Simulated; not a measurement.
Run report: VHClO2F, molecular dynamics

- system: VHClO2F, SMILES [O]=[V]([OH])([F])[Cl]
- method: RKS r2SCAN/def2-SVP

The geometry comes from this level: PBE0-D4/def2-TZVP.

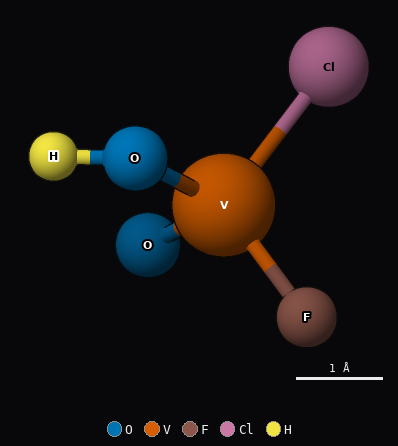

The structure as given in the input (ball-and-stick view, seen at a tilt). Sticks mark near contacts.

**Input file**
```yaml
crystal:
  periodic: [false, false, false]
  atoms:
    - {symbol: O, position_ang: [-1.323307, 0.024256, 0.920108]}
    - {symbol: V, position_ang: [-0.293392, 0.061897, -0.231341]}
    - {symbol: O, position_ang: [1.224869, -0.528219, 0.375899]}
    - {symbol: F, position_ang: [-0.847335, -0.933518, -1.522204]}
    - {symbol: Cl, position_ang: [-0.076121, 2.094703, -0.883515]}
    - {symbol: H, position_ang: [1.357384, -0.783120, 1.294853]}
basis:
  gaussian: {orbitals: def2-SVP}
hamiltonian: {xc: {name: r2SCAN}}
md: {timestep: 0.5 fs, n_steps: 50, ensemble: nvt_langevin, temperature: 300, initial_velocities: maxwell_boltzmann, friction: 0.01, seed: 351}
```

Run on 4 threads of Intel Xeon, 15 GiB of memory available, shared host.

Run as:
```bash
dft run in.yaml --threads 4 --pin off --events-out ev --progress --plain --max-ram 10444MiB
```

**The program's output**
```
Functional definition: r2SCAN
  name "r2SCAN"
  cite "Furness, Kaplan, Ning, Perdew & Sun, J. Phys. Chem. Lett. 11, 8208 (2020) doi:10.1021/acs.jpclett.0c02405"
  cite "Furness, Kaplan, Ning, Perdew & Sun, J. Phys. Chem. Lett. 11, 9248 (2020) doi:10.1021/acs.jpclett.0c03077"
  parent r2scan
  parameter k0 = 0.174
  parameter k1 = 0.065
  parameter a1 = 4.9479
  exchange = r2scan_x(k0 = k0, k1 = k1, a1 = a1)
  correlation = r2scan_c
1069 factors; their error is unknown
mean field evaluation 1: about -45012.2408 eV, gradient 9.1e1 eV
mean field evaluation 2: about -44520.3001 eV, gradient 4.3e2 eV
mean field evaluation 4: about -45019.8531 eV, gradient 6.0e1 eV
mean field evaluation 8: about -45026.4789 eV, gradient 5.5e0 eV
mean field evaluation 16: about -45026.4981 eV, gradient 7.4e-3 eV
mean field -45026.49807819 eV, -1654.6932843169 hartree, gradient 3.8e-5 eV, S^2 0.000000; 0 other end points of the search recorded, 0 dependent functions left out
the calculation of the forces begins
reference -45026.49812000 eV, -1654.6932858533 hartree; 33, 33 occupied and 63, 63 virtual orbitals, 1069 factors
md step     0: t =     0.00 fs  T =   250.0 K  F+E_penalty+E_count = -45026.49807819 eV  E_kin = 0.193890 eV  (32 SCF iters)
these checks for a lower state are left out or cut short: starts, cluster_reference, orbital_swaps, neighbouring_geometries, increment
1069 factors; their error is unknown
mean field -45026.48892402 eV, -1654.6929479074 hartree, gradient 1.6e-5 eV, S^2 0.000000; 0 other end points of the search recorded, 0 dependent functions left out
the calculation of the forces begins
reference -45026.48896589 eV, -1654.6929494459 hartree; 33, 33 occupied and 63, 63 virtual orbitals, 1069 factors
md step     1: t =     0.50 fs  T =   249.6 K  F+E_penalty+E_count = -45026.48892402 eV  E_kin = 0.193596 eV  (37 SCF iters)
[... from here on the SCF iterations and repeated set-up lines of each step are left out, up to the last step ...]
md step     2: t =     1.00 fs  T =   219.5 K  F+E_penalty+E_count = -45026.47744584 eV  E_kin = 0.170206 eV  (37 SCF iters)
md step     3: t =     1.50 fs  T =   210.9 K  F+E_penalty+E_count = -45026.46975868 eV  E_kin = 0.163549 eV  (37 SCF iters)
md step     4: t =     2.00 fs  T =   207.1 K  F+E_penalty+E_count = -45026.46648076 eV  E_kin = 0.160601 eV  (37 SCF iters)
md step     5: t =     2.50 fs  T =   198.4 K  F+E_penalty+E_count = -45026.46660941 eV  E_kin = 0.153882 eV  (36 SCF iters)
md step     6: t =     3.00 fs  T =   205.8 K  F+E_penalty+E_count = -45026.46801745 eV  E_kin = 0.159618 eV  (36 SCF iters)
md step     7: t =     3.50 fs  T =   195.0 K  F+E_penalty+E_count = -45026.46736913 eV  E_kin = 0.151267 eV  (34 SCF iters)
md step     8: t =     4.00 fs  T =   184.9 K  F+E_penalty+E_count = -45026.46182607 eV  E_kin = 0.143434 eV  (35 SCF iters)
md step     9: t =     4.50 fs  T =   174.3 K  F+E_penalty+E_count = -45026.45190713 eV  E_kin = 0.135148 eV  (36 SCF iters)
md step    10: t =     5.00 fs  T =   155.1 K  F+E_penalty+E_count = -45026.44033069 eV  E_kin = 0.120309 eV  (37 SCF iters)
md step    11: t =     5.50 fs  T =   143.1 K  F+E_penalty+E_count = -45026.43068868 eV  E_kin = 0.110978 eV  (37 SCF iters)
md step    12: t =     6.00 fs  T =   139.3 K  F+E_penalty+E_count = -45026.42609347 eV  E_kin = 0.108054 eV  (37 SCF iters)
md step    13: t =     6.50 fs  T =   133.6 K  F+E_penalty+E_count = -45026.42776046 eV  E_kin = 0.103621 eV  (37 SCF iters)
md step    14: t =     7.00 fs  T =   158.1 K  F+E_penalty+E_count = -45026.43470605 eV  E_kin = 0.122593 eV  (36 SCF iters)
md step    15: t =     7.50 fs  T =   169.9 K  F+E_penalty+E_count = -45026.44280034 eV  E_kin = 0.131747 eV  (37 SCF iters)
md step    16: t =     8.00 fs  T =   182.4 K  F+E_penalty+E_count = -45026.44803512 eV  E_kin = 0.141495 eV  (37 SCF iters)
md step    17: t =     8.50 fs  T =   201.7 K  F+E_penalty+E_count = -45026.44769370 eV  E_kin = 0.156460 eV  (33 SCF iters)
md step    18: t =     9.00 fs  T =   195.1 K  F+E_penalty+E_count = -45026.44152151 eV  E_kin = 0.151350 eV  (37 SCF iters)
md step    19: t =     9.50 fs  T =   177.7 K  F+E_penalty+E_count = -45026.43263725 eV  E_kin = 0.137786 eV  (37 SCF iters)
md step    20: t =    10.00 fs  T =   167.1 K  F+E_penalty+E_count = -45026.42657848 eV  E_kin = 0.129611 eV  (37 SCF iters)
md step    21: t =    10.50 fs  T =   177.6 K  F+E_penalty+E_count = -45026.42719798 eV  E_kin = 0.137728 eV  (37 SCF iters)
md step    22: t =    11.00 fs  T =   192.1 K  F+E_penalty+E_count = -45026.43474587 eV  E_kin = 0.148984 eV  (37 SCF iters)
md step    23: t =    11.50 fs  T =   193.1 K  F+E_penalty+E_count = -45026.44359548 eV  E_kin = 0.149798 eV  (37 SCF iters)
md step    24: t =    12.00 fs  T =   191.4 K  F+E_penalty+E_count = -45026.44783847 eV  E_kin = 0.148422 eV  (37 SCF iters)
md step    25: t =    12.50 fs  T =   198.5 K  F+E_penalty+E_count = -45026.44419683 eV  E_kin = 0.153946 eV  (37 SCF iters)
md step    26: t =    13.00 fs  T =   193.6 K  F+E_penalty+E_count = -45026.43232913 eV  E_kin = 0.150159 eV  (35 SCF iters)
md step    27: t =    13.50 fs  T =   168.0 K  F+E_penalty+E_count = -45026.41517878 eV  E_kin = 0.130257 eV  (35 SCF iters)
md step    28: t =    14.00 fs  T =   164.7 K  F+E_penalty+E_count = -45026.39810487 eV  E_kin = 0.127748 eV  (36 SCF iters)
md step    29: t =    14.50 fs  T =   139.8 K  F+E_penalty+E_count = -45026.38579551 eV  E_kin = 0.108447 eV  (36 SCF iters)
md step    30: t =    15.00 fs  T =   132.4 K  F+E_penalty+E_count = -45026.38286515 eV  E_kin = 0.102668 eV  (36 SCF iters)
md step    31: t =    15.50 fs  T =   134.3 K  F+E_penalty+E_count = -45026.38930173 eV  E_kin = 0.104193 eV  (36 SCF iters)
md step    32: t =    16.00 fs  T =   149.9 K  F+E_penalty+E_count = -45026.39960783 eV  E_kin = 0.116231 eV  (36 SCF iters)
md step    33: t =    16.50 fs  T =   172.4 K  F+E_penalty+E_count = -45026.40600038 eV  E_kin = 0.133745 eV  (36 SCF iters)
md step    34: t =    17.00 fs  T =   179.4 K  F+E_penalty+E_count = -45026.40311383 eV  E_kin = 0.139142 eV  (37 SCF iters)
md step    35: t =    17.50 fs  T =   164.7 K  F+E_penalty+E_count = -45026.38975884 eV  E_kin = 0.127736 eV  (37 SCF iters)
md step    36: t =    18.00 fs  T =   134.0 K  F+E_penalty+E_count = -45026.37163313 eV  E_kin = 0.103936 eV  (33 SCF iters)
md step    37: t =    18.50 fs  T =   115.8 K  F+E_penalty+E_count = -45026.36003038 eV  E_kin = 0.089843 eV  (37 SCF iters)
md step    38: t =    19.00 fs  T =   131.9 K  F+E_penalty+E_count = -45026.36124954 eV  E_kin = 0.102295 eV  (37 SCF iters)
md step    39: t =    19.50 fs  T =   156.3 K  F+E_penalty+E_count = -45026.37331153 eV  E_kin = 0.121182 eV  (37 SCF iters)
md step    40: t =    20.00 fs  T =   178.3 K  F+E_penalty+E_count = -45026.38794405 eV  E_kin = 0.138244 eV  (35 SCF iters)
md step    41: t =    20.50 fs  T =   196.2 K  F+E_penalty+E_count = -45026.39584906 eV  E_kin = 0.152188 eV  (35 SCF iters)
md step    42: t =    21.00 fs  T =   206.8 K  F+E_penalty+E_count = -45026.39354075 eV  E_kin = 0.160357 eV  (35 SCF iters)
md step    43: t =    21.50 fs  T =   186.0 K  F+E_penalty+E_count = -45026.38424916 eV  E_kin = 0.144269 eV  (35 SCF iters)
md step    44: t =    22.00 fs  T =   178.7 K  F+E_penalty+E_count = -45026.37447587 eV  E_kin = 0.138593 eV  (36 SCF iters)
md step    45: t =    22.50 fs  T =   166.4 K  F+E_penalty+E_count = -45026.36890784 eV  E_kin = 0.129068 eV  (35 SCF iters)
md step    46: t =    23.00 fs  T =   162.4 K  F+E_penalty+E_count = -45026.37045333 eV  E_kin = 0.125915 eV  (35 SCF iters)
md step    47: t =    23.50 fs  T =   158.2 K  F+E_penalty+E_count = -45026.38041885 eV  E_kin = 0.122727 eV  (36 SCF iters)
md step    48: t =    24.00 fs  T =   175.3 K  F+E_penalty+E_count = -45026.39608465 eV  E_kin = 0.135974 eV  (35 SCF iters)
md step    49: t =    24.50 fs  T =   192.2 K  F+E_penalty+E_count = -45026.41311844 eV  E_kin = 0.149043 eV  (35 SCF iters)
these checks for a lower state are left out or cut short: starts, cluster_reference, orbital_swaps, neighbouring_geometries, increment
1069 factors; their error is unknown
mean field -45026.42743128 eV, -1654.6906880908 hartree, gradient 1.5e-5 eV, S^2 0.000000; 0 other end points of the search recorded, 0 dependent functions left out
the calculation of the forces begins
reference -45026.42747300 eV, -1654.6906896241 hartree; 33, 33 occupied and 63, 63 virtual orbitals, 1069 factors
1069 factors; their error is unknown
mean field evaluation 416: about -45026.4614 eV, gradient 9.4e-2 eV
mean field -45026.42743128 eV, -1654.6906880908 hartree, gradient 1.5e-5 eV, S^2 0.000000; 1 other end points of the search recorded, 0 dependent functions left out
the calculation of the forces begins
reference -45026.42747300 eV, -1654.6906896241 hartree; 33, 33 occupied and 63, 63 virtual orbitals, 1069 factors
md step    50: t =    25.00 fs  T =   211.1 K  F+E_penalty+E_count = -45026.42743128 eV  E_kin = 0.163687 eV  (34 SCF iters)
```

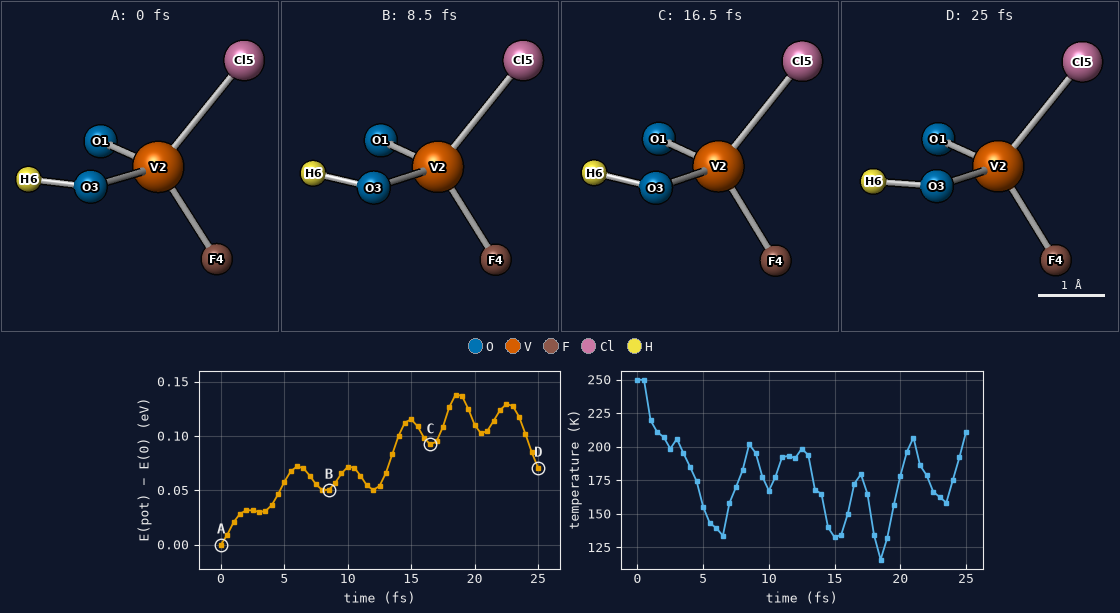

Frames of the molecular dynamics (ball-and-stick, seen at a tilt) above the curves, on which the letters mark them. The trajectory kept here has 51 frames over 25 fs. The temperature starts at 250 K, ranges from 116 to 250 K and averages 167 K over the second half. The potential energy ends 0.071 eV above its first value. After an unweighted best fit of the last frame on the first, the root-mean-square displacement is 0.07 Å.

```
Total energy: -45026.42747300 eV, -1654.6906896241 hartree
Atom 0 at    -1.407265     0.002562     0.937159 Å, force     0.836925    -0.123418    -0.910071 eV/Å
Atom 1 at    -0.326229     0.054224    -0.215245 Å, force    -0.717479    -0.293120     0.691115 eV/Å
Atom 2 at     1.207519    -0.481393     0.353661 Å, force     0.351817    -0.410156     0.898017 eV/Å
Atom 3 at    -0.712507    -0.962731    -1.540671 Å, force    -0.307505     0.000205     0.015804 eV/Å
Atom 4 at    -0.041501     2.058932    -0.841170 Å, force    -0.075890     0.640610    -0.222490 eV/Å
Atom 5 at     1.373063    -0.783617     1.272345 Å, force    -0.087867     0.185879    -0.472375 eV/Å
Dipole moment:     0.314454    -0.163584     0.352181 e Å
```

**Trajectory as extended XYZ (Å, eV, eV/Å), 15 of the 51 frames kept, from step=0 to step=50**
```
6
Properties=species:S:1:pos:R:3:forces:R:3 step=0 time_fs=0.0 energy=-45026.49808 temperature=250.0
O    -1.3233    0.0243    0.9201   -0.3781  -0.0497   0.4294
V    -0.2934    0.0619   -0.2313    0.3551  -0.2173  -0.5078
O     1.2249   -0.5282    0.3759   -0.0762   0.0872  -0.3518
F    -0.8473   -0.9335   -1.5222    0.0393   0.0747   0.1410
Cl   -0.0761    2.0947   -0.8835    0.0163   0.2087  -0.0701
H     1.3574   -0.7831    1.2949    0.0435  -0.1036   0.3592
6
Properties=species:S:1:pos:R:3:forces:R:3 step=4 time_fs=2.0 energy=-45026.46648 temperature=207.1
O    -1.3254    0.0263    0.9111   -0.8675  -0.0999   1.0241
V    -0.3001    0.0617   -0.2284    0.9526  -0.1168  -1.2076
O     1.2277   -0.5235    0.3684   -0.2780   0.3433  -1.2316
F    -0.8334   -0.9390   -1.5218   -0.0247   0.0537   0.1102
Cl   -0.0744    2.0950   -0.8799   -0.0047   0.2004  -0.0693
H     1.3171   -0.7511    1.2811    0.2223  -0.3806   1.3742
6
Properties=species:S:1:pos:R:3:forces:R:3 step=7 time_fs=3.5 energy=-45026.46737 temperature=195.0
O    -1.3279    0.0276    0.9064   -1.1451  -0.1354   1.3621
V    -0.3042    0.0611   -0.2263    1.2857  -0.0202  -1.5854
O     1.2302   -0.5198    0.3596   -0.1918   0.0419   0.0171
F    -0.8231   -0.9414   -1.5216   -0.0798   0.0154   0.0610
Cl   -0.0729    2.0948   -0.8767   -0.0171   0.2015  -0.0722
H     1.2948   -0.7385    1.2990    0.1481  -0.1032   0.2174
6
Properties=species:S:1:pos:R:3:forces:R:3 step=11 time_fs=5.5 energy=-45026.43069 temperature=143.1
O    -1.3342    0.0284    0.9044   -1.2318  -0.1612   1.4822
V    -0.3087    0.0602   -0.2246    1.4737   0.0610  -1.7032
O     1.2339   -0.5150    0.3503   -0.1756  -0.2840   1.6833
F    -0.8094   -0.9445   -1.5212   -0.1443  -0.0366  -0.0092
Cl   -0.0716    2.0940   -0.8739   -0.0308   0.2035  -0.0769
H     1.2741   -0.7179    1.3314    0.1088   0.2173  -1.3762
6
Properties=species:S:1:pos:R:3:forces:R:3 step=14 time_fs=7.0 energy=-45026.43471 temperature=158.1
O    -1.3398    0.0279    0.9056   -1.1076  -0.1675   1.3609
V    -0.3114    0.0594   -0.2245    1.4188   0.0700  -1.5930
O     1.2360   -0.5123    0.3452   -0.2515  -0.1919   1.4982
F    -0.7996   -0.9478   -1.5217   -0.1781  -0.0535  -0.0373
Cl   -0.0698    2.0921   -0.8720   -0.0406   0.2148  -0.0840
H     1.2675   -0.6942    1.3252    0.1590   0.1281  -1.1449
6
Properties=species:S:1:pos:R:3:forces:R:3 step=18 time_fs=9.0 energy=-45026.44152 temperature=195.1
O    -1.3487    0.0272    0.9104   -0.7462  -0.1694   0.9916
V    -0.3139    0.0582   -0.2245    1.1654   0.0277  -1.2836
O     1.2399   -0.5095    0.3401   -0.4469   0.2110  -0.4658
F    -0.7861   -0.9528   -1.5234   -0.2061  -0.0427  -0.0321
Cl   -0.0666    2.0884   -0.8697   -0.0527   0.2320  -0.0939
H     1.2621   -0.6583    1.2838    0.2866  -0.2587   0.8837
6
Properties=species:S:1:pos:R:3:forces:R:3 step=21 time_fs=10.5 energy=-45026.42720 temperature=177.6
O    -1.3571    0.0270    0.9172   -0.3084  -0.1620   0.5168
V    -0.3146    0.0581   -0.2247    0.7888  -0.0611  -0.8291
O     1.2424   -0.5072    0.3376   -0.5339   0.3442  -1.2276
F    -0.7758   -0.9568   -1.5250   -0.2142  -0.0158  -0.0087
Cl   -0.0641    2.0850   -0.8676   -0.0556   0.2688  -0.1108
H     1.2636   -0.6439    1.2699    0.3233  -0.3741   1.6594
6
Properties=species:S:1:pos:R:3:forces:R:3 step=25 time_fs=12.5 energy=-45026.44420 temperature=198.5
O    -1.3695    0.0270    0.9269    0.2976  -0.1414  -0.1571
V    -0.3158    0.0591   -0.2263    0.2127  -0.2403  -0.1423
O     1.2433   -0.5048    0.3316   -0.4788   0.0633   0.7870
F    -0.7636   -0.9615   -1.5283   -0.2162   0.0319   0.0306
Cl   -0.0603    2.0799   -0.8647   -0.0521   0.3582  -0.1464
H     1.2668   -0.6353    1.3032    0.2367  -0.0717  -0.3718
6
Properties=species:S:1:pos:R:3:forces:R:3 step=29 time_fs=14.5 energy=-45026.38580 temperature=139.8
O    -1.3825    0.0266    0.9362    0.8789  -0.1185  -0.7882
V    -0.3154    0.0608   -0.2269   -0.4421  -0.4536   0.4393
O     1.2419   -0.5035    0.3252   -0.3388  -0.1586   2.2606
F    -0.7537   -0.9659   -1.5321   -0.1946   0.1209   0.1166
Cl   -0.0571    2.0752   -0.8605   -0.0414   0.4622  -0.1850
H     1.2753   -0.6418    1.3313    0.1380   0.1476  -1.8434
6
Properties=species:S:1:pos:R:3:forces:R:3 step=32 time_fs=16.0 energy=-45026.39961 temperature=149.9
O    -1.3910    0.0248    0.9418    1.2158  -0.1034  -1.1448
V    -0.3153    0.0616   -0.2265   -0.7838  -0.5872   0.7492
O     1.2417   -0.5025    0.3248   -0.3656  -0.0600   1.4815
F    -0.7474   -0.9684   -1.5341   -0.1807   0.1799   0.1766
Cl   -0.0545    2.0722   -0.8568   -0.0393   0.5178  -0.2042
H     1.2844   -0.6486    1.3091    0.1536   0.0528  -1.0583
6
Properties=species:S:1:pos:R:3:forces:R:3 step=36 time_fs=18.0 energy=-45026.37163 temperature=134.0
O    -1.4002    0.0227    0.9473    1.5006  -0.1015  -1.4618
V    -0.3162    0.0609   -0.2248   -1.0584  -0.6437   1.0331
O     1.2388   -0.5010    0.3304   -0.5363   0.3854  -1.2970
F    -0.7380   -0.9694   -1.5369   -0.1864   0.2091   0.2153
Cl   -0.0510    2.0686   -0.8519   -0.0417   0.5522  -0.2157
H     1.2996   -0.6631    1.2552    0.3222  -0.4014   1.7261
6
Properties=species:S:1:pos:R:3:forces:R:3 step=39 time_fs=19.5 energy=-45026.37331 temperature=156.3
O    -1.4060    0.0197    0.9486    1.5837  -0.1008  -1.5688
V    -0.3174    0.0596   -0.2235   -1.2146  -0.6269   1.1414
O     1.2336   -0.4970    0.3328   -0.4313   0.3290  -1.1089
F    -0.7324   -0.9692   -1.5395   -0.1943   0.2067   0.2215
Cl   -0.0480    2.0657   -0.8493   -0.0462   0.5783  -0.2225
H     1.3166   -0.6853    1.2536    0.3026  -0.3863   1.5373
6
Properties=species:S:1:pos:R:3:forces:R:3 step=43 time_fs=21.5 energy=-45026.38425 temperature=186.0
O    -1.4115    0.0130    0.9475    1.5253  -0.0986  -1.5504
V    -0.3204    0.0575   -0.2217   -1.2619  -0.5400   1.2099
O     1.2251   -0.4893    0.3358    0.0845  -0.3793   1.5104
F    -0.7251   -0.9672   -1.5420   -0.2258   0.1475   0.1629
Cl   -0.0449    2.0628   -0.8457   -0.0558   0.6135  -0.2299
H     1.3425   -0.7313    1.2951   -0.0664   0.2568  -1.1028
6
Properties=species:S:1:pos:R:3:forces:R:3 step=46 time_fs=23.0 energy=-45026.37045 temperature=162.4
O    -1.4113    0.0076    0.9445    1.3126  -0.1017  -1.3666
V    -0.3229    0.0561   -0.2194   -1.1353  -0.4459   1.0852
O     1.2171   -0.4842    0.3417    0.3816  -0.6779   2.1430
F    -0.7191   -0.9659   -1.5421   -0.2582   0.0891   0.1032
Cl   -0.0436    2.0612   -0.8435   -0.0644   0.6311  -0.2301
H     1.3599   -0.7615    1.3054   -0.2362   0.5052  -1.7346
6
Properties=species:S:1:pos:R:3:forces:R:3 step=50 time_fs=25.0 energy=-45026.42743 temperature=211.1
O    -1.4073    0.0026    0.9372    0.8369  -0.1234  -0.9101
V    -0.3262    0.0542   -0.2152   -0.7175  -0.2931   0.6911
O     1.2075   -0.4814    0.3537    0.3518  -0.4102   0.8980
F    -0.7125   -0.9627   -1.5407   -0.3075   0.0002   0.0158
Cl   -0.0415    2.0589   -0.8412   -0.0759   0.6406  -0.2225
H     1.3731   -0.7836    1.2723   -0.0879   0.1859  -0.4724
```

**Key numbers**

| quantity | value |
| --- | --- |
| outcome | finished |
| mean temperature over the second half | 167 K |
| trajectory | 50 steps, 25 fs |
| ensemble | nvt_langevin |
| temperature in the input | 300 K |
| time step | 0.5 fs |
| potential energy (last step) | −45026.4275 eV |
| SCF solution under orbital rotations (last step) | stable |
| largest force (length of the vector) (last step) | 1.243 eV/Å |
| dipole moment (last step) | 2.40 D |
| wall time | 79 s (CPU time 4.8 min) |
| peak memory | 0.21 GiB |

**Remarks**

So short a trajectory is not equilibrated. The logged temperature at the start can lie below the typed one, since it is counted over all degrees of freedom. The temperature stays far from the 300 K of the thermostat over the second half: the run isn't equilibrated.
